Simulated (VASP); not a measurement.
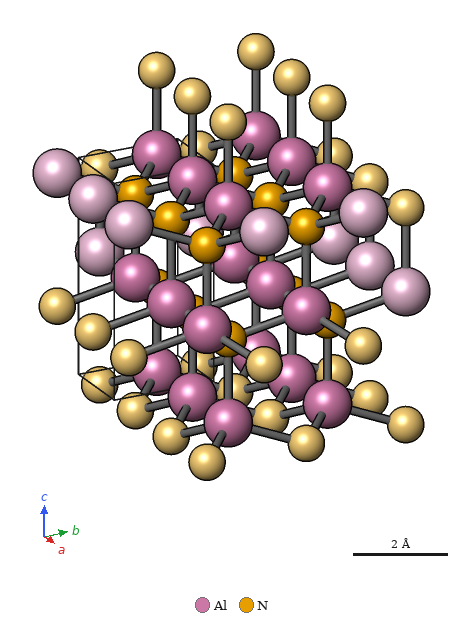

Fig. 1: The starting structure (ball-and-stick view of the cell of the calculation, repeated 3 × 2 × 1, seen slightly off an axis; neighbours outside the cell are drawn fainter). An atom can appear more than once, as a periodic image. Near neighbours in the periodic cell (some may lie outside the picture): Al has 4 N at 1.82 to 1.83 Å; N has 4 Al at 1.82 to 1.83 Å.

## Run report: AlN, geometry relaxation (part 1 of 2)

System: AlN (P6₃mc, 4 atoms in the cell).
Method: Kohn-Sham DFT of a periodic cell, PBE, VASP PAW PBE potentials, recommended, no spin polarisation (VASP 6.6.1).

The structure derives from an entry of the Crystallography Open Database.

INCAR
```
PREC     = Accurate       # precision mode
ENCUT    = 250            # plane-wave cutoff, eV
EDIFF    = 1E-7           # SCF threshold, eV
ISMEAR   = 0              # smearing method
SIGMA    = 0.02           # smearing width, eV
LREAL    = F              # projectors in reciprocal space
LASPH    = T              # aspherical terms in the spheres
NELM     = 80             # most SCF steps
ALGO     = Normal         # electronic algorithm
ISIF     = 4              # what is computed and relaxed
LWAVE    = F              # write WAVECAR
LCHARG   = F              # write CHGCAR
GGA      = PE             # functional
IBRION   = 2              # ionic algorithm
NSW      = 80             # ionic steps
EDIFFG   = -0.002         # ionic threshold
```

KPOINTS
```
regular mesh
0
Gamma
  12 12 6
```

POSCAR
```
AlN                                     
1.0
    3.0057527854      0.0000000000     -0.0000000000
   -1.5028763927      2.6030582679     -0.0000000000
    0.0000000000     -0.0000000000      4.7418331751
  Al              N             
     2     2
Direct
     0.3333333300000021    0.6666666699999979    0.9967546376666840
     0.6666666699999979    0.3333333300000021    0.4967546376666841
     0.3333333300000021    0.6666666699999979    0.3832453623333185
     0.6666666699999979    0.3333333300000021    0.8832453623333185
```

Command:
```bash
cat potpaw_PBE.64/Al/POTCAR potpaw_PBE.64/N/POTCAR > POTCAR
mpirun -np 1 vasp_std > vasp.out
```

OSZICAR
```
N       E                     dE             d eps       ncg     rms          rms(c)
DAV:   1     0.177811236299E+02    0.17781E+02   -0.51653E+03  1924   0.664E+02
DAV:   2    -0.316181490527E+02   -0.49399E+02   -0.46240E+02  2464   0.161E+02
DAV:   3    -0.332079675699E+02   -0.15898E+01   -0.15853E+01  2348   0.302E+01
DAV:   4    -0.332159674644E+02   -0.79999E-02   -0.79994E-02  2048   0.240E+00
DAV:   5    -0.332160466852E+02   -0.79221E-04   -0.79220E-04  2316   0.230E-01    0.126E+01
DAV:   6    -0.293920329684E+02    0.38240E+01   -0.10552E+01  2120   0.243E+01    0.633E+00
DAV:   7    -0.292807598277E+02    0.11127E+00   -0.60070E-01  2180   0.566E+00    0.384E+00
DAV:   8    -0.292583156847E+02    0.22444E-01   -0.45350E-02  1912   0.198E+00    0.362E-01
DAV:   9    -0.292560261715E+02    0.22895E-02   -0.10405E-02  2244   0.755E-01    0.183E-01
DAV:  10    -0.292564130117E+02   -0.38684E-03   -0.78360E-04  1932   0.228E-01    0.980E-02
DAV:  11    -0.292563911699E+02    0.21842E-04   -0.46471E-05  2236   0.520E-02    0.212E-02
DAV:  12    -0.292563930091E+02   -0.18392E-05   -0.30694E-06  1956   0.168E-02    0.324E-03
DAV:  13    -0.292563932183E+02   -0.20922E-06   -0.70289E-07  2188   0.617E-03    0.305E-03
DAV:  14    -0.292563931887E+02    0.29653E-07   -0.64182E-08  1056   0.204E-03
   1 F= -.29256393E+02 E0= -.29256393E+02  d E =-.292564E+02
       N       E                     dE             d eps       ncg     rms          rms(c)
DAV:   1    -0.292564006059E+02   -0.73876E-05   -0.10880E-02  1836   0.933E-01    0.234E-02
DAV:   2    -0.292564090792E+02   -0.84733E-05   -0.16547E-04  2180   0.106E-01    0.128E-02
DAV:   3    -0.292564040494E+02    0.50298E-05   -0.70220E-06  2064   0.302E-02    0.371E-03
DAV:   4    -0.292564042186E+02   -0.16912E-06   -0.33349E-06  2116   0.152E-02    0.220E-03
DAV:   5    -0.292564042307E+02   -0.12111E-07   -0.10338E-07  1100   0.286E-03
   2 F= -.29256404E+02 E0= -.29256404E+02  d E =-.110420E-04
       N       E                     dE             d eps       ncg     rms          rms(c)
DAV:   1    -0.292564239317E+02   -0.19713E-04   -0.21071E-03  1836   0.410E-01    0.105E-02
DAV:   2    -0.292564252638E+02   -0.13321E-05   -0.31401E-05  2168   0.463E-02    0.570E-03
DAV:   3    -0.292564242598E+02    0.10040E-05   -0.15164E-06  2060   0.140E-02    0.155E-03
DAV:   4    -0.292564242587E+02    0.11196E-08   -0.66262E-07  1788   0.667E-03
   3 F= -.29256424E+02 E0= -.29256424E+02  d E =-.310700E-04
       N       E                     dE             d eps       ncg     rms          rms(c)
DAV:   1    -0.292564763668E+02   -0.52107E-04   -0.37820E-03  1824   0.560E-01    0.272E-02
DAV:   2    -0.292564632925E+02    0.13074E-04   -0.29304E-05  2244   0.488E-02    0.153E-02
DAV:   3    -0.292564551121E+02    0.81803E-05   -0.10816E-05  2216   0.290E-02    0.999E-04
DAV:   4    -0.292564551132E+02   -0.10800E-08   -0.57215E-07  1908   0.647E-03
   4 F= -.29256455E+02 E0= -.29256455E+02  d E =-.308545E-04
       N       E                     dE             d eps       ncg     rms          rms(c)
DAV:   1    -0.292564564546E+02   -0.13425E-05   -0.92925E-05  1824   0.878E-02    0.429E-03
DAV:   2    -0.292564561972E+02    0.25735E-06   -0.71553E-07  2252   0.765E-03    0.241E-03
DAV:   3    -0.292564559678E+02    0.22943E-06   -0.27650E-07  1956   0.466E-03    0.173E-04
DAV:   4    -0.292564559614E+02    0.63712E-08   -0.14368E-08   940   0.106E-03
   5 F= -.29256456E+02 E0= -.29256456E+02  d E =-.317027E-04
```

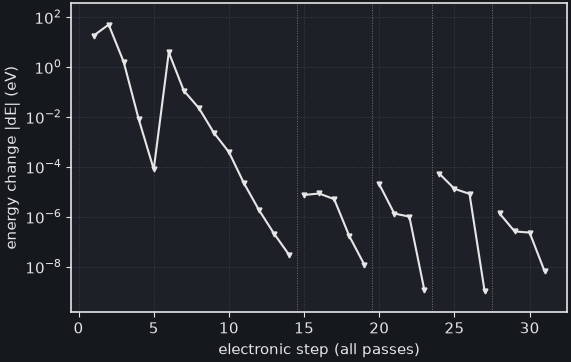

Fig. 2: Convergence of the self-consistent field: energy change |dE| against the electronic step. Each stretch between dotted lines is the SCF of one geometry step of a relaxation. The 5 ionic steps take 4 to 14 electronic steps each. The density is held fixed in the first few steps, and dE rises again when its update begins.

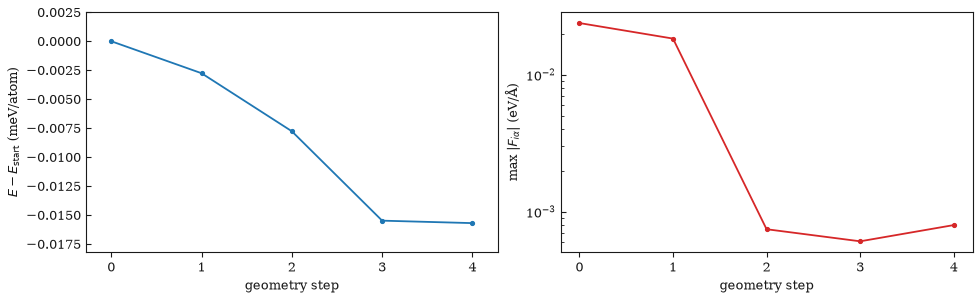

Fig. 3: Progress of the relaxation, step by step (steps are counted from 0). The energy falls by next to nothing (0.0 meV per atom) in 4 geometry steps. The largest force component goes from 0.024 to 0.0008 eV/Å. No atom moves by more than 0.005 Å relative to the cell. The space group stays P6_3mc (No. 186). (Atoms are counted from 1 in the order of the input.)

Parts of OUTCAR
```
PREC = Accurate
   ENCUT = 250
   EDIFF = 1E-7
   ISMEAR = 0
   LREAL = F
   LASPH = T
   NELM = 80
   ISIF = 4
   GGA = PE
   IBRION = 2
   NSW = 80
   EDIFFG = -0.002

 ion  position               nearest neighbor table
   1  0.333  0.667  0.997-   4 1.82   4 1.82   4 1.82   3 1.83   2 2.94   2 2.94   2 2.94   2 2.94
                             2 2.94   2 2.94
   2  0.667  0.333  0.497-   3 1.82   3 1.82   3 1.82   4 1.83   1 2.94   1 2.94   1 2.94   1 2.94
                             1 2.94   1 2.94
   3  0.333  0.667  0.383-   2 1.82   2 1.82   2 1.82   1 1.83
   4  0.667  0.333  0.883-   1 1.82   1 1.82   1 1.82   2 1.83

  LATTYP: Found a hexagonal cell.
 ALAT       =     3.0057527854
 C/A-ratio  =     1.5775858873

  Lattice vectors:

 A1 = (   3.0057527854,   0.0000000000,   0.0000000000)
 A2 = (  -1.5028763927,   2.6030582679,   0.0000000000)
 A3 = (   0.0000000000,   0.0000000000,   4.7418331751)

Analysis of symmetry for initial positions (statically):
=====================================================================
 Subroutine PRICEL returns:
 Original cell was already a primitive cell.

 Routine SETGRP: Setting up the symmetry group for a
 hexagonal supercell.

 Subroutine GETGRP returns: Found 12 space group operations
 (whereof  6 operations were pure point group operations)
 out of a pool of 24 trial point group operations.

The static configuration has the point symmetry C_3v.
 The point group associated with its full space group is C_6v.

Analysis of symmetry for dynamics (positions and initial velocities):
=====================================================================
 Subroutine PRICEL returns:
 Original cell was already a primitive cell.

 Routine SETGRP: Setting up the symmetry group for a
 hexagonal supercell.

 Subroutine GETGRP returns: Found 12 space group operations
 (whereof  6 operations were pure point group operations)
 out of a pool of 24 trial point group operations.

The dynamic configuration has the point symmetry C_3v.
 The point group associated with its full space group is C_6v.

 Subroutine INISYM returns: Found 12 space group operations
 (whereof  6 operations are pure point group operations),
 and found     1 'primitive' translations

----------------------------------------------------------------------------------------

                                     Primitive cell

  volume of cell :      37.1008

  direct lattice vectors                    reciprocal lattice vectors
     3.005752785  0.000000000  0.000000000     0.332695358  0.192081755  0.000000000
    -1.502876393  2.603058268  0.000000000     0.000000000  0.384163510  0.000000000
     0.000000000  0.000000000  4.741833175     0.000000000  0.000000000  0.210888904

  length of vectors
     3.005752785  3.005752784  4.741833175     0.384163509  0.384163510  0.210888904

  position of ions in fractional coordinates (direct lattice)
     0.333333330  0.666666670  0.996754638
     0.666666670  0.333333330  0.496754638
     0.333333330  0.666666670  0.383245362
     0.666666670  0.333333330  0.883245362

  ion indices of the primitive-cell ions
   primitive index   ion index
                 1           1
                 2           2
                 3           3
                 4           4

----------------------------------------------------------------------------------------

 KPOINTS: regular mesh

Automatic generation of k-mesh.
 Grid dimensions read from file:
 generate k-points for:   12   12    6

 Generating k-lattice:

  Cartesian coordinates                     Fractional coordinates (reciprocal lattice)
     0.027724613  0.016006813  0.000000000     0.083333333 -0.000000000  0.000000000
     0.000000000  0.032013626  0.000000000     0.000000000  0.083333333  0.000000000
     0.000000000  0.000000000  0.035148151     0.000000000  0.000000000  0.166666667

  Length of vectors
     0.032013626  0.032013626  0.035148151

  Shift w.r.t. Gamma in fractional coordinates (k-lattice)
     0.000000000  0.000000000  0.000000000

 Subroutine IBZKPT returns following result:
 ===========================================

 Found     76 irreducible k-points:

 Following reciprocal coordinates:
            Coordinates               Weight
  0.000000  0.000000  0.000000      1.000000
  0.083333  0.000000  0.000000      6.000000
  0.166667 -0.000000  0.000000      6.000000
  0.250000 -0.000000  0.000000      6.000000
  0.333333 -0.000000  0.000000      6.000000
  0.416667 -0.000000  0.000000      6.000000
  0.500000 -0.000000  0.000000      3.000000
  0.083333  0.083333  0.000000      6.000000
  0.166667  0.083333  0.000000     12.000000
  0.250000  0.083333  0.000000     12.000000
  0.333333  0.083333  0.000000     12.000000
  0.416667  0.083333  0.000000     12.000000
  0.166667  0.166667  0.000000      6.000000
  0.250000  0.166667  0.000000     12.000000
  0.333333  0.166667  0.000000     12.000000
  0.416667  0.166667  0.000000      6.000000
  0.250000  0.250000  0.000000      6.000000
  0.333333  0.250000  0.000000     12.000000
  0.333333  0.333333  0.000000      2.000000
  0.000000  0.000000  0.166667      2.000000
  0.083333  0.000000  0.166667     12.000000
  0.166667 -0.000000  0.166667     12.000000
  0.250000 -0.000000  0.166667     12.000000
  0.333333 -0.000000  0.166667     12.000000
 [... further k-points ...]
   k-points           NKPTS =     76   k-points in BZ     NKDIM =     76   number of bands    NBANDS=     12
   number of dos      NEDOS =    301   number of ions     NIONS =      4
   total plane-waves  NPLWV =   6144
   dimension x,y,z NGX =    16 NGY =   16 NGZ =   24
   dimension x,y,z NGXF=    32 NGYF=   32 NGZF=   48
   ions per type =               2   2
   NGX,Y,Z   is equivalent  to a cutoff of   8.85,  8.85,  8.41 a.u.
   NGXF,Y,Z  is equivalent  to a cutoff of  17.70, 17.70, 16.83 a.u.
 SYSTEM =  unknown system
   PREC   = accura    normal or accurate (medium, high low for compatibility)
   ISTART =      0    job   : 0-new  1-cont  2-samecut
   ICHARG =      2    charge: 1-file 2-atom 10-const
   ISPIN  =      1    spin polarized calculation?
   LNONCOLLINEAR =      F non collinear calculations
   LSORBIT =      F    spin-orbit coupling
   LASPH  =      T    aspherical Exc in radial PAW
   ENCUT  =  250.0 eV  18.37 Ry    4.29 a.u.   3.88  3.88  6.11*2*pi/ulx,y,z
   NELM   =     80;   NELMIN=  2; NELMDL= -5     # of ELM steps
   EDIFF  = 0.1E-06   stopping-criterion for ELM
   LREAL  =      F    real-space projection
   EDIFFG = -.2E-02   stopping-criterion for IOM
   NSW    =     80    number of steps for IOM
   IBRION =      2    ionic relax: 0-MD 1-quasi-New 2-CG
   NFREE  =      1    steps in history (QN), initial steepest desc. (CG)
   ISIF   =      4    stress and relaxation
   ISYM   =      2    0-nonsym 1-usesym 2-fastsym
   POTIM  = 0.5000    time-step for ionic-motion
   TEBEG  =    0.0;   TEEND  =   0.0 temperature during run
   PSTRESS=    0.0 pullay stress
   NELECT =      16.0000    total number of electrons
   NUPDOWN=      -1.0000    fix difference up-down
   EMIN   =  10.00;   EMAX   =-10.00  energy-range for DOS
   EFERMI =   0.00;   METHOD = LEGACY
   ISMEAR =     0;   SIGMA  =   0.02  broadening in eV -4-tet -1-fermi 0-gaus
   EFERMI_NEDOS =   21; number of points for ismear=-14 and -15
   IALGO  =     38    algorithm
   IMIX   =      4    mixing-type and parameters
     AMIX     =   0.40;   BMIX     =  1.00
     AMIX_MAG =   1.60;   BMIX_MAG =  1.00
  volume/ion in A,a.u.               =       9.28        62.59
  Fermi-wavevector in a.u.,A,eV,Ry     =   1.236859  2.337325 20.814482  1.529821
  Thomas-Fermi vector in A             =   2.371451
   LORBIT       =      0    0 simple, 1 ext, 2 COOP (PROOUT), +10 PAW based schemes
   GGA     = PE    functional components
   LHFCALC =     F    Hartree Fock is set to
   AEXX    =    0.0000 exact exchange contribution
   IVDW    =     0    specifies the selected vdW correction
   LEPSILON=     F    determine dielectric tensor
   LRPA    =     F    only Hartree local field effects (RPA)
 conjugate gradient relaxation of ions
 non-spin polarized calculation
 Gauss-broadening in eV      SIGMA  =   0.02
  energy-cutoff  :      250.00
  volume of cell :       37.10
 maximum number of plane-waves:       345
 NGX is ok and might be reduce to    16
   NGX =  7   NGY =  7   NGZ = 13

--------------------------------------- Ionic step        1  -------------------------------------------

 number of electron      16.0000003 magnetization

 Free energy of the ion-electron system (eV)
  ---------------------------------------------------
  ext. energy  EPLUGINS =         0.00000000
  ---------------------------------------------------
  free energy    TOTEN  =       -29.25639319 eV

  energy without entropy =      -29.25639319  energy(sigma->0) =      -29.25639319

------------------------ aborting loop because EDIFF is reached ----------------------------------------

  FORCE on cell =-STRESS in cart. coord.  units (eV):
  Direction    XX          YY          ZZ          XY          YZ          ZX
  --------------------------------------------------------------------------------------
  -------------------------------------------------------------------------------------
  Total       -2.5789240     -2.5789240     -2.5849784      0.0000000      0.0000000      0.0000000
  in kB     -111.3693543   -111.3693542   -111.6308129      0.0000000      0.0000000      0.0000000
  external PRESSURE =    -111.4565071 kB  Pullay stress =       0.0000000 kB

 VOLUME and BASIS-vectors are now :
 -----------------------------------------------------------------------------
  energy-cutoff  :      250.00
  volume of cell :       37.10
      direct lattice vectors                 reciprocal lattice vectors
     3.005752785  0.000000000  0.000000000     0.332695358  0.192081755  0.000000000
    -1.502876393  2.603058268  0.000000000     0.000000000  0.384163510  0.000000000
     0.000000000  0.000000000  4.741833175     0.000000000  0.000000000  0.210888904

 POSITION                                       TOTAL-FORCE (eV/Angst)
```

Timing: the PBE cell relaxation behind this (4 atoms in its input) needed 19 s of wall time on one MPI rank of Intel Xeon Platinum 8488C (Sapphire Rapids). The host was shared with other jobs.
